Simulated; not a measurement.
**Molecular dynamics of C4H4O2 (part 1 of 2)**

- system: C4H4O2
- method: RKS r2SCAN/def2-SVP

The geometry comes from this level: PBE0-D4/def2-TZVP.

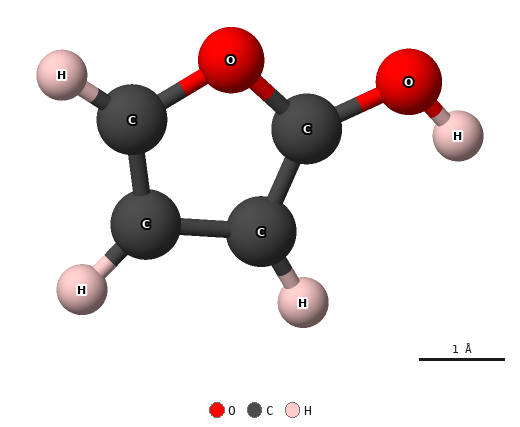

**Figure 1.** The input geometry (ball-and-stick view, seen at a tilt). Bond lengths as drawn: C–C 1.35 to 1.43 Å, C–H 1.08 Å, C–O 1.33 to 1.37 Å and H–O 0.96 Å.

Input
```yaml
crystal:
  periodic: [false, false, false]
  atoms:
    - {symbol: O, position_ang: [0.124705, -0.992496, -2.009464]}
    - {symbol: C, position_ang: [0.058299, -0.373269, -0.827311]}
    - {symbol: C, position_ang: [-0.066888, -0.784316, 0.460134]}
    - {symbol: C, position_ang: [-0.070652, 0.421843, 1.231736]}
    - {symbol: C, position_ang: [0.050711, 1.441472, 0.357721]}
    - {symbol: O, position_ang: [0.130933, 0.955820, -0.918446]}
    - {symbol: H, position_ang: [0.059714, -1.939810, -1.863338]}
    - {symbol: H, position_ang: [-0.145256, -1.799132, 0.814555]}
    - {symbol: H, position_ang: [-0.153870, 0.506830, 2.303480]}
    - {symbol: H, position_ang: [0.095604, 2.511958, 0.453831]}
basis:
  gaussian: {orbitals: def2-SVP}
hamiltonian: {xc: {name: r2SCAN}}
md: {timestep: 1 fs, n_steps: 30, ensemble: nvt_langevin, temperature: 500, initial_velocities: maxwell_boltzmann, friction: 0.01, seed: 396}
```

Hardware: 4 threads of Intel Xeon, 15 GiB of memory available, shared host.

Run as:
```bash
dft run in.yaml --threads 4 --pin off --events-out ev --progress --plain --max-ram 10444MiB
```

The program's output
```
Functional definition: r2SCAN
  name "r2SCAN"
  cite "Furness, Kaplan, Ning, Perdew & Sun, J. Phys. Chem. Lett. 11, 8208 (2020) doi:10.1021/acs.jpclett.0c02405"
  cite "Furness, Kaplan, Ning, Perdew & Sun, J. Phys. Chem. Lett. 11, 9248 (2020) doi:10.1021/acs.jpclett.0c03077"
  parent r2scan
  parameter k0 = 0.174
  parameter k1 = 0.065
  parameter a1 = 4.9479
  exchange = r2scan_x(k0 = k0, k1 = k1, a1 = a1)
  correlation = r2scan_c
1150 factors; their error is unknown
mean field evaluation 1: about -8288.0272 eV, gradient 5.7e1 eV
mean field evaluation 2: about -8282.8307 eV, gradient 7.3e1 eV
mean field evaluation 4: about -8295.5097 eV, gradient 5.3e0 eV
mean field evaluation 8: about -8295.5748 eV, gradient 3.2e-1 eV
mean field evaluation 16: about -8295.5104 eV, gradient 1.0e-3 eV
mean field -8295.51044151 eV, -304.8543858267 hartree, gradient 1.1e-5 eV, S^2 0.000000; 0 other end points of the search recorded, 0 dependent functions left out
the calculation of the forces begins
reference -8295.51044954 eV, -304.8543861217 hartree; 22, 22 occupied and 82, 82 virtual orbitals, 1150 factors
md step     0: t =     0.00 fs  T =   450.0 K  F+E_penalty+E_count = -8295.51044151 eV  E_kin = 0.581670 eV  (31 SCF iters)
these checks for a lower state are left out or cut short: starts, cluster_reference, orbital_swaps, neighbouring_geometries, increment
1150 factors; their error is unknown
mean field -8295.39221718 eV, -304.8500411624 hartree, gradient 2.3e-5 eV, S^2 0.000000; 0 other end points of the search recorded, 0 dependent functions left out
the calculation of the forces begins
reference -8295.39222519 eV, -304.8500414568 hartree; 22, 22 occupied and 82, 82 virtual orbitals, 1150 factors
md step     1: t =     1.00 fs  T =   384.1 K  F+E_penalty+E_count = -8295.39221718 eV  E_kin = 0.496507 eV  (32 SCF iters)
[... from here on the SCF iterations and repeated set-up lines of each step are left out, up to the last step ...]
md step     2: t =     2.00 fs  T =   270.0 K  F+E_penalty+E_count = -8295.21704365 eV  E_kin = 0.349041 eV  (32 SCF iters)
md step     3: t =     3.00 fs  T =   258.5 K  F+E_penalty+E_count = -8295.18420730 eV  E_kin = 0.334126 eV  (32 SCF iters)
md step     4: t =     4.00 fs  T =   304.2 K  F+E_penalty+E_count = -8295.23196303 eV  E_kin = 0.393246 eV  (32 SCF iters)
md step     5: t =     5.00 fs  T =   281.6 K  F+E_penalty+E_count = -8295.23039024 eV  E_kin = 0.364016 eV  (31 SCF iters)
md step     6: t =     6.00 fs  T =   198.9 K  F+E_penalty+E_count = -8295.15114053 eV  E_kin = 0.257039 eV  (32 SCF iters)
md step     7: t =     7.00 fs  T =   143.0 K  F+E_penalty+E_count = -8295.05701277 eV  E_kin = 0.184782 eV  (32 SCF iters)
md step     8: t =     8.00 fs  T =   133.3 K  F+E_penalty+E_count = -8295.05871500 eV  E_kin = 0.172260 eV  (33 SCF iters)
md step     9: t =     9.00 fs  T =   253.7 K  F+E_penalty+E_count = -8295.20820433 eV  E_kin = 0.327934 eV  (33 SCF iters)
md step    10: t =    10.00 fs  T =   358.2 K  F+E_penalty+E_count = -8295.32493993 eV  E_kin = 0.462965 eV  (32 SCF iters)
md step    11: t =    11.00 fs  T =   316.6 K  F+E_penalty+E_count = -8295.25796823 eV  E_kin = 0.409293 eV  (33 SCF iters)
md step    12: t =    12.00 fs  T =   201.8 K  F+E_penalty+E_count = -8295.13127452 eV  E_kin = 0.260804 eV  (33 SCF iters)
md step    13: t =    13.00 fs  T =   203.5 K  F+E_penalty+E_count = -8295.14171015 eV  E_kin = 0.262997 eV  (33 SCF iters)
md step    14: t =    14.00 fs  T =   275.4 K  F+E_penalty+E_count = -8295.24475261 eV  E_kin = 0.355988 eV  (33 SCF iters)
md step    15: t =    15.00 fs  T =   314.4 K  F+E_penalty+E_count = -8295.28683685 eV  E_kin = 0.406372 eV  (32 SCF iters)
md step    16: t =    16.00 fs  T =   309.2 K  F+E_penalty+E_count = -8295.23650655 eV  E_kin = 0.399713 eV  (32 SCF iters)
md step    17: t =    17.00 fs  T =   228.4 K  F+E_penalty+E_count = -8295.17011310 eV  E_kin = 0.295261 eV  (32 SCF iters)
md step    18: t =    18.00 fs  T =   221.5 K  F+E_penalty+E_count = -8295.19674155 eV  E_kin = 0.286257 eV  (33 SCF iters)
md step    19: t =    19.00 fs  T =   287.3 K  F+E_penalty+E_count = -8295.30767051 eV  E_kin = 0.371386 eV  (32 SCF iters)
md step    20: t =    20.00 fs  T =   343.2 K  F+E_penalty+E_count = -8295.38455531 eV  E_kin = 0.443635 eV  (31 SCF iters)
md step    21: t =    21.00 fs  T =   322.0 K  F+E_penalty+E_count = -8295.33412253 eV  E_kin = 0.416180 eV  (31 SCF iters)
md step    22: t =    22.00 fs  T =   222.3 K  F+E_penalty+E_count = -8295.22087195 eV  E_kin = 0.287371 eV  (33 SCF iters)
md step    23: t =    23.00 fs  T =   230.4 K  F+E_penalty+E_count = -8295.18539926 eV  E_kin = 0.297758 eV  (33 SCF iters)
md step    24: t =    24.00 fs  T =   279.8 K  F+E_penalty+E_count = -8295.22952060 eV  E_kin = 0.361659 eV  (32 SCF iters)
md step    25: t =    25.00 fs  T =   323.4 K  F+E_penalty+E_count = -8295.26494881 eV  E_kin = 0.418086 eV  (32 SCF iters)
md step    26: t =    26.00 fs  T =   309.0 K  F+E_penalty+E_count = -8295.21639437 eV  E_kin = 0.399409 eV  (32 SCF iters)
md step    27: t =    27.00 fs  T =   233.8 K  F+E_penalty+E_count = -8295.09087625 eV  E_kin = 0.302238 eV  (33 SCF iters)
md step    28: t =    28.00 fs  T =   191.1 K  F+E_penalty+E_count = -8295.00687151 eV  E_kin = 0.247000 eV  (34 SCF iters)
md step    29: t =    29.00 fs  T =   248.6 K  F+E_penalty+E_count = -8295.06828656 eV  E_kin = 0.321355 eV  (34 SCF iters)
these checks for a lower state are left out or cut short: starts, cluster_reference, orbital_swaps, neighbouring_geometries, increment
1150 factors; their error is unknown
mean field -8295.16809445 eV, -304.8418048040 hartree, gradient 2.6e-5 eV, S^2 0.000000; 0 other end points of the search recorded, 0 dependent functions left out
the calculation of the forces begins
reference -8295.16810243 eV, -304.8418050974 hartree; 22, 22 occupied and 82, 82 virtual orbitals, 1150 factors
1150 factors; their error is unknown
mean field evaluation 256: about -8294.3057 eV, gradient 1.9e1 eV
mean field -8295.16809445 eV, -304.8418048040 hartree, gradient 3.0e-5 eV, S^2 0.000000; 1 other end points of the search recorded, 0 dependent functions left out
the calculation of the forces begins
reference -8295.16810243 eV, -304.8418050974 hartree; 22, 22 occupied and 82, 82 virtual orbitals, 1150 factors
md step    30: t =    30.00 fs  T =   354.0 K  F+E_penalty+E_count = -8295.16809445 eV  E_kin = 0.457638 eV  (32 SCF iters)
```

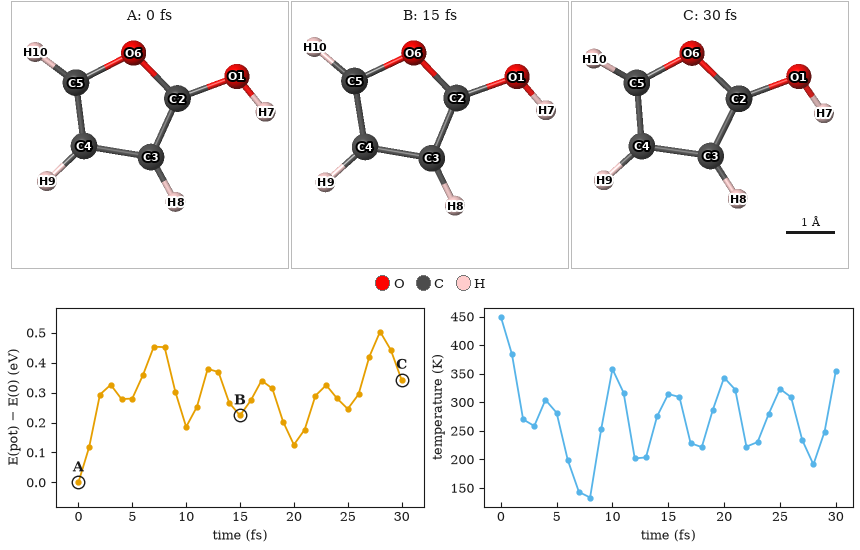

**Figure 2.** Frames of the molecular dynamics (ball-and-stick, seen on its broad side) above the curves, on which the letters mark them. The trajectory kept here has 31 frames over 30 fs. The temperature starts at 450 K, ranges from 133 to 450 K and averages 276 K over the second half. The potential energy ends 0.342 eV above its first value. After an unweighted best fit of the last frame on the first, the root-mean-square displacement is 0.12 Å, and H8 has moved furthest (0.20 Å).

```
Total energy: -8295.16810243 eV, -304.8418050974 hartree
Atom 0 at     0.148838    -0.997604    -2.034545 Å, force    -0.177961    -0.408946     0.815736 eV/Å
Atom 1 at     0.108176    -0.381749    -0.838032 Å, force    -0.556690     1.749632    -0.222757 eV/Å
Atom 2 at    -0.122297    -0.748634     0.444343 Å, force     0.019933    -0.279779     0.895842 eV/Å
Atom 3 at    -0.163795     0.462608     1.265227 Å, force    -0.336521    -1.957788    -0.393266 eV/Å
Atom 4 at     0.040153     1.435210     0.364551 Å, force    -0.019341     1.264228     1.389461 eV/Å
Atom 5 at     0.142889     0.996332    -0.877007 Å, force     0.890034    -0.937600    -1.993097 eV/Å
Atom 6 at    -0.180992    -1.901026    -1.842408 Å, force     0.258406     0.498737    -0.430596 eV/Å
Atom 7 at    -0.142483    -1.781308     0.722998 Å, force    -0.248797    -0.702620     0.586892 eV/Å
Atom 8 at    -0.413659     0.576050     2.323533 Å, force     0.372562    -0.137221    -0.131454 eV/Å
Atom 9 at     0.313947     2.441253     0.615633 Å, force    -0.201624     0.911358    -0.516762 eV/Å
Dipole moment:    -0.085677    -0.344191     0.164860 e Å
```

Trajectory as extended XYZ (Å, eV, eV/Å), 31 frames, from step=0 to step=30
```
10
Properties=species:S:1:pos:R:3:forces:R:3 step=0 time_fs=0.0 energy=-8295.51044 temperature=450.0
O     0.1247   -0.9925   -2.0095    0.0244   0.1776  -0.1986
C     0.0583   -0.3733   -0.8273    0.0506  -0.1094  -0.6834
C    -0.0669   -0.7843    0.4601   -0.0444  -0.1430   0.4555
C    -0.0707    0.4218    1.2317   -0.0439  -0.3726   0.3051
C     0.0507    1.4415    0.3577    0.0414   0.3899  -0.2639
O     0.1309    0.9558   -0.9184    0.0320   0.2538  -0.2354
H     0.0597   -1.9398   -1.8633   -0.0171  -0.2430   0.0658
H    -0.1453   -1.7991    0.8146   -0.0294  -0.3720   0.1375
H    -0.1539    0.5068    2.3035   -0.0319   0.0179   0.4009
H     0.0956    2.5120    0.4538    0.0184   0.4007   0.0166
10
Properties=species:S:1:pos:R:3:forces:R:3 step=1 time_fs=1.0 energy=-8295.39222 temperature=384.1
O     0.1246   -0.9896   -2.0039    0.0157  -0.2364  -0.4754
C     0.0565   -0.3750   -0.8310    0.1129   0.1938  -0.2559
C    -0.0638   -0.7771    0.4591   -0.2626  -1.8072   0.7723
C    -0.0768    0.4275    1.2285    0.1406  -1.0348  -1.4718
C     0.0532    1.4370    0.3594    0.0504   1.3187  -0.5893
O     0.1367    0.9525   -0.9165    0.0034   0.4001  -0.3231
H     0.0438   -1.9346   -1.8380    0.0014  -0.1871  -0.0708
H    -0.1614   -1.8388    0.8167    0.1194   1.1184  -0.2945
H    -0.1539    0.4693    2.2513   -0.2249   0.2874   2.6755
H     0.0750    2.5214    0.4425    0.0437  -0.0529   0.0330
10
Properties=species:S:1:pos:R:3:forces:R:3 step=2 time_fs=2.0 energy=-8295.21704 temperature=270.0
O     0.1246   -0.9865   -1.9987   -0.0312  -0.9584  -0.7034
C     0.0543   -0.3772   -0.8344    0.1834   0.5360   0.2048
C    -0.0607   -0.7720    0.4580   -0.4458  -2.7359   0.8759
C    -0.0839    0.4332    1.2243    0.2476  -1.5542  -2.2266
C     0.0568    1.4340    0.3604    0.0176   2.0912  -0.8593
O     0.1426    0.9491   -0.9144   -0.0200   0.5394  -0.4303
H     0.0256   -1.9337   -1.8091    0.0560   0.1534  -0.2810
H    -0.1746   -1.8663    0.8156    0.2283   1.9401  -0.4909
H    -0.1569    0.4364    2.2262   -0.3326   0.3937   3.8743
H     0.0515    2.5294    0.4349    0.0967  -0.4054   0.0365
10
Properties=species:S:1:pos:R:3:forces:R:3 step=3 time_fs=3.0 energy=-8295.18421 temperature=258.5
O     0.1248   -0.9845   -1.9931   -0.1073  -1.7566  -0.9085
C     0.0511   -0.3796   -0.8376    0.2586   0.9129   0.7326
C    -0.0586   -0.7697    0.4579   -0.5714  -3.0044   0.7522
C    -0.0910    0.4376    1.2192    0.2024  -1.9313  -0.9645
C     0.0608    1.4333    0.3603   -0.0479   2.5388  -1.0141
O     0.1480    0.9463   -0.9124   -0.0432   0.6208  -0.5677
H     0.0072   -1.9352   -1.7780    0.1368   0.5678  -0.5309
H    -0.1868   -1.8743    0.8105    0.2862   2.1589  -0.4943
H    -0.1622    0.4074    2.2379   -0.2828   0.4635   2.9534
H     0.0252    2.5336    0.4283    0.1685  -0.5704   0.0418
10
Properties=species:S:1:pos:R:3:forces:R:3 step=4 time_fs=4.0 energy=-8295.23196 temperature=304.2
O     0.1252   -0.9828   -1.9877   -0.1733  -2.3178  -1.1545
C     0.0468   -0.3817   -0.8406    0.3409   1.2726   1.3559
C    -0.0571   -0.7697    0.4598   -0.6274  -2.6332   0.3771
C    -0.0977    0.4408    1.2135    0.0834  -2.2472   1.3760
C     0.0647    1.4351    0.3597   -0.1184   2.6462  -1.0952
O     0.1532    0.9439   -0.9103   -0.0745   0.6611  -0.7194
H    -0.0101   -1.9332   -1.7525    0.2049   0.7721  -0.7299
H    -0.1977   -1.8584    0.8025    0.2798   1.7878  -0.3229
H    -0.1684    0.3847    2.2774   -0.1547   0.6040   0.8513
H    -0.0021    2.5340    0.4206    0.2392  -0.5458   0.0616
10
Properties=species:S:1:pos:R:3:forces:R:3 step=5 time_fs=5.0 energy=-8295.23039 temperature=281.6
O     0.1261   -0.9812   -1.9836   -0.1918  -2.4219  -1.4252
C     0.0423   -0.3832   -0.8428    0.4262   1.5714   1.9105
C    -0.0564   -0.7727    0.4622   -0.5882  -1.5254  -0.1597
C    -0.1048    0.4420    1.2084    0.0198  -2.3842   3.2523
C     0.0678    1.4388    0.3580   -0.1918   2.3767  -1.0067
O     0.1579    0.9426   -0.9082   -0.1057   0.6450  -0.8797
H    -0.0266   -1.9236   -1.7373    0.2216   0.5934  -0.8132
H    -0.2064   -1.8233    0.7924    0.1775   0.7607   0.0317
H    -0.1747    0.3708    2.3253   -0.0543   0.7375  -0.9938
H    -0.0266    2.5305    0.4135    0.2867  -0.3532   0.0838
10
Properties=species:S:1:pos:R:3:forces:R:3 step=6 time_fs=6.0 energy=-8295.15114 temperature=198.9
O     0.1275   -0.9805   -1.9811   -0.1432  -2.0550  -1.6494
C     0.0387   -0.3835   -0.8435    0.4987   1.7194   2.2103
C    -0.0572   -0.7777    0.4642   -0.4385   0.1497  -0.7591
C    -0.1123    0.4405    1.2051    0.0601  -2.2311   4.1333
C     0.0705    1.4439    0.3548   -0.2860   1.8427  -0.6921
O     0.1614    0.9427   -0.9063   -0.1287   0.5615  -1.0341
H    -0.0395   -1.9092   -1.7333    0.1677   0.0901  -0.7623
H    -0.2119   -1.7832    0.7842   -0.0243  -0.7620   0.5158
H    -0.1783    0.3611    2.3632   -0.0168   0.8151  -2.0701
H    -0.0468    2.5274    0.4060    0.3110  -0.1303   0.1076
10
Properties=species:S:1:pos:R:3:forces:R:3 step=7 time_fs=7.0 energy=-8295.05701 temperature=143.0
O     0.1286   -0.9798   -1.9799   -0.0468  -1.4227  -1.7710
C     0.0359   -0.3829   -0.8420    0.5672   1.7455   2.1793
C    -0.0585   -0.7823    0.4650   -0.2639   1.7860  -1.1968
C    -0.1194    0.4374    1.2042    0.1820  -1.7930   4.1662
C     0.0730    1.4512    0.3510   -0.3957   1.0227  -0.2480
O     0.1640    0.9435   -0.9050   -0.1490   0.4738  -1.1286
H    -0.0459   -1.8946   -1.7368    0.0620  -0.5535  -0.6308
H    -0.2155   -1.7510    0.7836   -0.2450  -2.2411   0.9679
H    -0.1809    0.3565    2.3812   -0.0223   0.8297  -2.4716
H    -0.0649    2.5249    0.3974    0.3116   0.1527   0.1333
10
Properties=species:S:1:pos:R:3:forces:R:3 step=8 time_fs=8.0 energy=-8295.05871 temperature=133.3
O     0.1293   -0.9793   -1.9804    0.0492  -0.7537  -1.7586
C     0.0334   -0.3811   -0.8392    0.6390   1.5957   1.8643
C    -0.0595   -0.7858    0.4643   -0.2360   2.4249  -1.1586
C    -0.1264    0.4334    1.2062    0.3418  -1.1818   3.5715
C     0.0747    1.4594    0.3477   -0.4867   0.0303   0.1947
O     0.1668    0.9441   -0.9047   -0.1772   0.4633  -1.1214
H    -0.0504   -1.8844   -1.7480   -0.0473  -1.1012  -0.4688
H    -0.2208   -1.7391    0.7939   -0.3224  -2.7378   1.0813
H    -0.1853    0.3609    2.3779   -0.0461   0.7708  -2.3513
H    -0.0794    2.5223    0.3907    0.2859   0.4895   0.1469
10
Properties=species:S:1:pos:R:3:forces:R:3 step=9 time_fs=9.0 energy=-8295.20820 temperature=253.7
O     0.1298   -0.9789   -1.9823    0.0589  -0.5059  -1.5771
C     0.0314   -0.3772   -0.8368    0.6853   1.2257   1.4262
C    -0.0607   -0.7872    0.4626   -0.4661   1.4517  -0.4951
C    -0.1331    0.4289    1.2107    0.5299  -0.4871   2.3684
C     0.0762    1.4672    0.3456   -0.5720  -0.7787   0.5651
O     0.1695    0.9448   -0.9050   -0.2003   0.5464  -1.0497
H    -0.0560   -1.8855   -1.7654   -0.0663  -1.0928  -0.3711
H    -0.2307   -1.7567    0.8161   -0.1356  -1.6453   0.6094
H    -0.1894    0.3755    2.3519   -0.0994   0.6393  -1.6211
H    -0.0867    2.5249    0.3866    0.2657   0.6467   0.1451
10
Properties=species:S:1:pos:R:3:forces:R:3 step=10 time_fs=10.0 energy=-8295.32494 temperature=358.2
O     0.1305   -0.9779   -1.9857   -0.0502  -0.8048  -1.2237
C     0.0297   -0.3717   -0.8344    0.7104   0.7513   0.9169
C    -0.0624   -0.7869    0.4614   -0.8029  -0.1855   0.4112
C    -0.1396    0.4235    1.2173    0.7582   0.2858   0.4039
C     0.0778    1.4751    0.3450   -0.6661  -1.4217   0.8649
O     0.1718    0.9467   -0.9059   -0.2184   0.6507  -0.9059
H    -0.0613   -1.8978   -1.7846    0.0358  -0.4569  -0.3641
H    -0.2429   -1.7948    0.8437    0.1682   0.0847  -0.1317
H    -0.1928    0.3975    2.3093   -0.1917   0.4695  -0.1144
H    -0.0863    2.5332    0.3835    0.2567   0.6269   0.1428
```

Cost: the run behind this (10 atoms in its input) needed 24 s of wall time on 4 threads of Intel Xeon Platinum 8488C. The machine was shared, and the program was a development build.
